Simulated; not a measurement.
# BaMn2P2: parallel and opposed starts

Aim: find out whether BaMn2P2 carries moments, and which collinear order costs least.

Calculated with an electronic-structure code; PBEsol; plane-wave spin-polarised DFT, collinear, default PAW files, self-consistent single point.

Experimental background.

For BaMn2P2, ThCr2Si2-type tetragonal (polycrystalline, earlier work), “BaMn2P2: Highest magnetic ordering temperature 122-pnictide compound” (2024, arxiv:2402.06432) quotes earlier work: moment (ordered moment per Mn, G-type AFM) 4.2 ± 0.1 μB [Quoted from earlier neutron work on a polycrystalline sample; measurement temperature not …].

This is a report of a sequence of runs, with most program output left out.

### 1. The starting structure

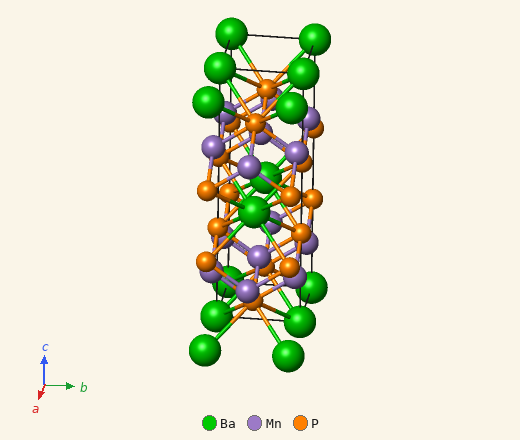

Start, viewed slightly off an axis; barium green, manganese light purple, phosphorus orange. 2×1×1 cells are drawn. This picture shows the conventional cell, with its axes. Some periodic images of atoms are drawn too.

### 2. Start 1: ferro ++

The density is converged from the given moments; the state reached depends on that start.

All moments start parallel, the simplest order.

Input file input.yaml:

```yaml
crystal:
  lattice:
    - [-2.0185, 2.0185, 6.5305]
    - [2.0185, -2.0185, 6.5305]
    - [2.0185, 2.0185, -6.5305]
  atoms:
    - { symbol: Ba, position: [0.0, 0.0, 0.0] }
    - { symbol: Mn, position: [0.75, 0.25, 0.5], spin: 3.5 }
    - { symbol: Mn, position: [0.25, 0.75, 0.5], spin: 3.5 }
    - { symbol: P, position: [0.357, 0.357, 0.0] }
    - { symbol: P, position: [0.643, 0.643, 0.0] }
magnetization:
  spin_polarized: true
kpoints:
  mp_grid: { grid: [16, 16, 16] }
hamiltonian:
  xc: pbesol
scf:
  occupations: { method: fermi_dirac, width: 0.05 }
  lower_state_search: "off"
checkpoint:
  write: ground.run
  compress: false
  write_wavefunctions: false
  write_every: 100000
```

Launch:

```bash
$ dft run input.yaml --threads 8 --pin off --max-ram 15360MiB --backend cpu --events-out ev --progress --plain --runs-dir out
```

It took 39 s on 8 threads of Arm Neoverse V2, shared host; peak memory 1.8 GiB.

Site moment by atom:

```csv
atom,site moment (μB)
Ba1,-0.01
Mn2,2.17
Mn3,2.17
P4,-0.10
P5,-0.10
```

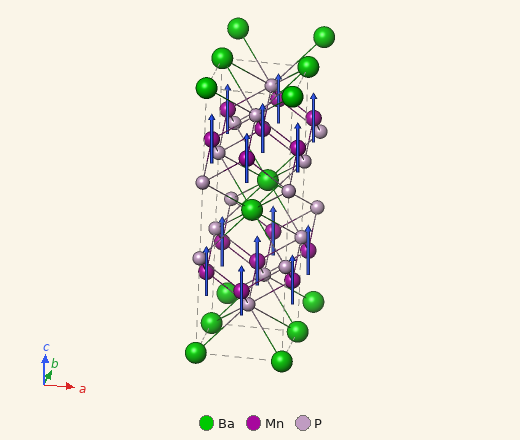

Site moment as arrows, the longest 2.17 μB. Up and down stand for the sign. Arrows give size and sign along the axis of quantisation, drawn up and down the page. 1×2×1 conventional cells are drawn. Some periodic images of atoms are drawn too.

The run ends ferromagnetic, with moments up to 2.17 μB.

### 3. Start 2: antiferro +−

Now an order with opposed moments, at the same cutoff and smearing.

Edit input.yaml of step 2 so:

```diff
@@ -8,3 +8,3 @@
     - { symbol: Mn, position: [0.75, 0.25, 0.5], spin: 3.5 }
-    - { symbol: Mn, position: [0.25, 0.75, 0.5], spin: 3.5 }
+    - { symbol: Mn, position: [0.25, 0.75, 0.5], spin: -3.5 }
     - { symbol: P, position: [0.357, 0.357, 0.0] }
@@ -25 +25,6 @@
   write_every: 100000
+output:
+  write_density: true
+  write_potential: true
+  elf: true
+  volumetric_format: npy
```

The job ended after 64 s (8 threads; peak memory 2 GiB).

Site moment by atom:

```csv
atom,site moment (μB)
Ba1,0.00
Mn2,3.25
Mn3,-3.25
P4,0.00
P5,0.00
```

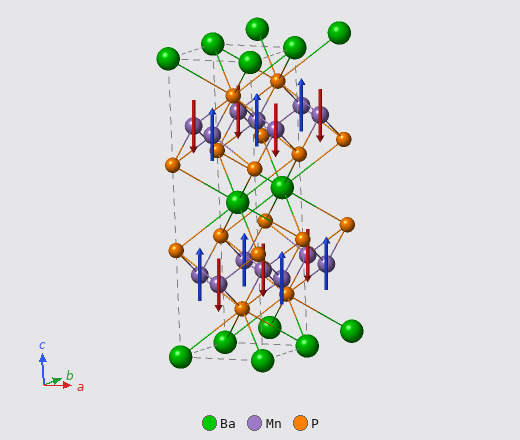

Site moment as arrows, the longest 3.25 μB. Up and down stand for the sign. Arrows give size and sign along the axis of quantisation, drawn up and down the page. The two directions have two colours. 1×2×1 conventional cells are drawn. Some periodic images of atoms are drawn too.

The run ends antiferromagnetic, with moments up to 3.25 μB, 133 meV an atom below the first run in free energy.

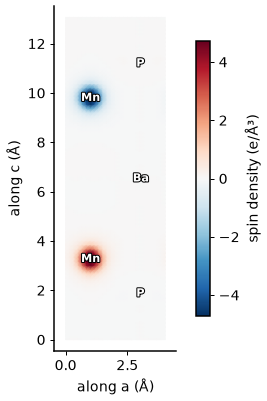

Spin density in the ac plane of the conventional cell at fractional y = 0.000, with atoms of Ba and Mn and P within 0.2 Å of it. The map starts off the cell's origin, so that atoms lie inside it.

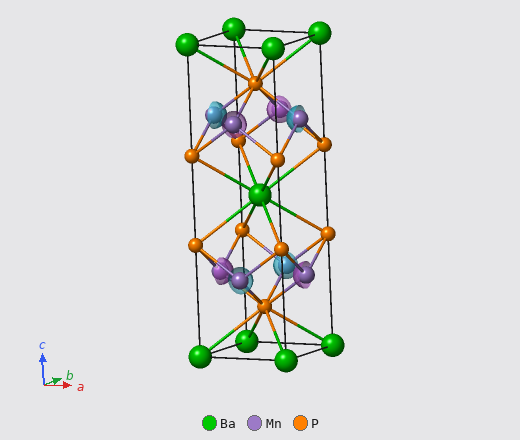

Surfaces of spin density = ±1.2 e/Å³, which hold about 50 % of the integral of its size. The two colours are the two signs.

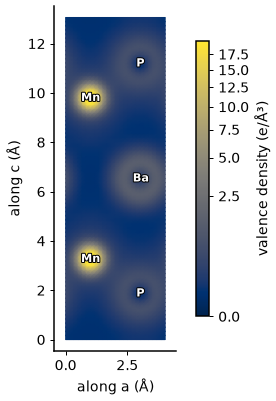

Valence density in the ac plane of the conventional cell at fractional y = 0.000, with atoms of Ba and Mn and P within 0.2 Å of it. It is the smooth field of the valence electrons, not physical close to the nuclei. The map starts off the cell's origin, so that atoms lie inside it. The colour scale is stretched toward low values.

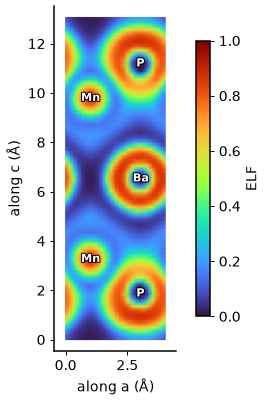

ELF in the ac plane of the conventional cell at fractional y = 0.000, with atoms of Ba and Mn and P within 0.2 Å of it. It is the smooth field of the valence electrons, not physical close to the nuclei. The map starts off the cell's origin, so that atoms lie inside it.

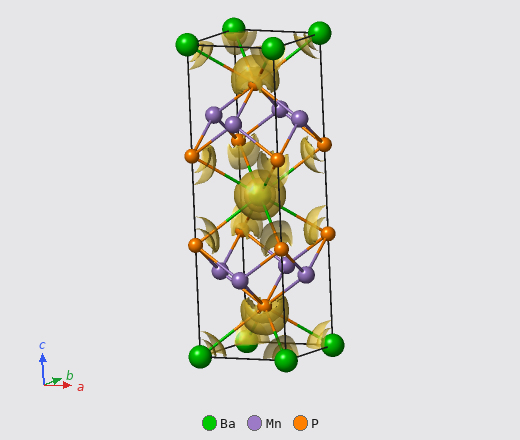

Surface of ELF = 0.8.

### 4. Order 3, typed as antiferro q=(0,1/2,0) +−+−

Wavevectors q are in fractions of the reciprocal vectors of the first cell as typed.

This order needs a doubled cell of 10 atoms.

input.yaml, the sections that differ from step 3:

```yaml
crystal:
  lattice:
    - [-2.0185, 2.0185, 6.5305]
    - [4.037, -4.037, 13.061]
    - [2.0185, 2.0185, -6.5305]
  atoms:
    - { symbol: Ba, position: [0.0, 0.0, 0.0] }
    - { symbol: Ba, position: [0.0, 0.5, 0.0] }
    - { symbol: Mn, position: [0.75, 0.125, 0.5], spin: 3.5 }
    - { symbol: Mn, position: [0.75, 0.625, 0.5], spin: -3.5 }
    - { symbol: Mn, position: [0.25, 0.375, 0.5], spin: 3.5 }
    - { symbol: Mn, position: [0.25, 0.875, 0.5], spin: -3.5 }
    - { symbol: P, position: [0.357, 0.1785, 0.0] }
    - { symbol: P, position: [0.357, 0.6785, 0.0] }
    - { symbol: P, position: [0.643, 0.3215, 0.0] }
    - { symbol: P, position: [0.643, 0.8215, 0.0] }
kpoints:
  mp_grid: { grid: [16, 8, 16] }
# magnetization, hamiltonian, scf, checkpoint: as in step 3
# output: removed
```

The job ended after 85 s (8 threads; peak memory 7.5 GiB; 11 min of CPU time).

Site moment by atom:

```csv
atom,site moment (μB)
Ba1,0.00
Ba2,0.00
Mn3,3.04
Mn4,-3.04
Mn5,3.04
Mn6,-3.04
P7,-0.03
P8,0.03
P9,-0.03
P10,0.03
```

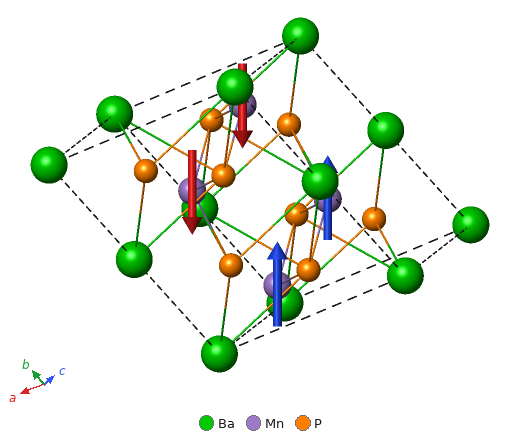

Site moment as arrows, the longest 3.04 μB. Up and down stand for the sign. Arrows give size and sign along the axis of quantisation, drawn up and down the page. The two directions have two colours. Bonds to atoms that aren't drawn are left out. Some periodic images of atoms are drawn too.

The run ends antiferromagnetic, with moments up to 3.04 μB, 61.5 meV an atom below the first run in free energy.

### 5. Order 4, typed as antiferro q=(0,0,1/2) +−+−

A self-consistent run from these starting moments shows which magnetic state they lead to.

This order needs a doubled cell of 10 atoms.

This run holds the same structure in another cell (b 14.254 → 7.127 Å, c 7.127 → 14.254 Å).

input.yaml, the sections that differ from step 4:

```yaml
crystal:
  lattice:
    - [-2.0185, 2.0185, 6.5305]
    - [2.0185, -2.0185, 6.5305]
    - [4.037, 4.037, -13.061]
  atoms:
    - { symbol: Ba, position: [0.0, 0.0, 0.0] }
    - { symbol: Ba, position: [0.0, 0.0, 0.5] }
    - { symbol: Mn, position: [0.75, 0.25, 0.25], spin: 3.5 }
    - { symbol: Mn, position: [0.75, 0.25, 0.75], spin: -3.5 }
    - { symbol: Mn, position: [0.25, 0.75, 0.25], spin: 3.5 }
    - { symbol: Mn, position: [0.25, 0.75, 0.75], spin: -3.5 }
    - { symbol: P, position: [0.357, 0.357, 0.0] }
    - { symbol: P, position: [0.357, 0.357, 0.5] }
    - { symbol: P, position: [0.643, 0.643, 0.0] }
    - { symbol: P, position: [0.643, 0.643, 0.5] }
kpoints:
  mp_grid: { grid: [16, 16, 8] }
# magnetization, hamiltonian, scf, checkpoint: as in step 4
```

The job ended after 50 s (8 threads; peak memory 4.9 GiB).

The run ends antiferromagnetic, with moments up to 3.23 μB, 71.8 meV an atom below the first run in free energy.

### 6. Ranking

Lowest of the starts tried; no proof of the ground state. Ranking, by row:

```csv
typed order,final state,order kept,energy over the lowest (meV an atom),energy (meV a magnetic atom),largest moment (μB),net moment (μB a cell),atoms
antiferro +-,antiferromagnetic,yes,0,0,3.249,0,5
"antiferro q=(0,0,1/2) +-+-",antiferromagnetic,yes,61.16,152.9,3.231,0,10
"antiferro q=(0,1/2,0) +-+-",antiferromagnetic,yes,71.46,178.6,3.043,0,10
ferro ++,ferromagnetic,yes,132.9,332.4,2.168,4.34,5
```

### 7. What came out

```
lowest state found                : antiferromagnetic (typed antiferro +−)
largest site moment in that state : 3.25 μB
net moment a cell in that state   : 0 μB
next state                        : antiferromagnetic, 153 meV a magnetic atom higher
```

Of the runs that finished, the antiferromagnetic state from the start «antiferro +−» lies lowest, with moments up to 3.25 μB, 153 meV a magnetic atom below the next, another antiferromagnetic state. The moment on Mn2 and its copies runs from 2.17 to 3.25 μB over the orders, so it hangs on the order, and a model of rigid spins is rough.

What this leaves open: Only free energies at a smearing of 0.05 eV are compared; with states at the Fermi level the differences shift at zero width. Only 4 distinct collinear end states were compared; further patterns, canted and longer-period orders are not in the ranking. Computed site moments are spin alone, inside a sphere; measured ones hold the orbital part as well. The cell is a database entry; whether it is the phase that this substance takes at low temperature was not checked, so the results belong to this structure alone. The program's own search for lower states was off in the run that this rests on.

Calculation against experiment:

```
        quantity  measured          PBEsol
moment (Mn) (μB)       4.2  3.25 (-22.6 %)
```

Measured values from arxiv:2402.06432 (2024).

Verdict: The moment is off by -22.6 %. No cell relaxation is part of this session.

[Logs and program files are shortened in this print: banners, set-up blocks, solver, clock and traceback lines can be left out without a mark of their own.]

[Logs are printed without paths, hosts, clocks, repeated set-up lines and the standing remarks that a program may print on its own settings, such as how far it seeks lower states.]

[Hosts, paths, dates, database ids (printed as entryN), source tags and the programs' standing remarks are cut or masked in the printed files.]

[Where a cell is said to come from a database of computed structures, the database is the Materials Project.]
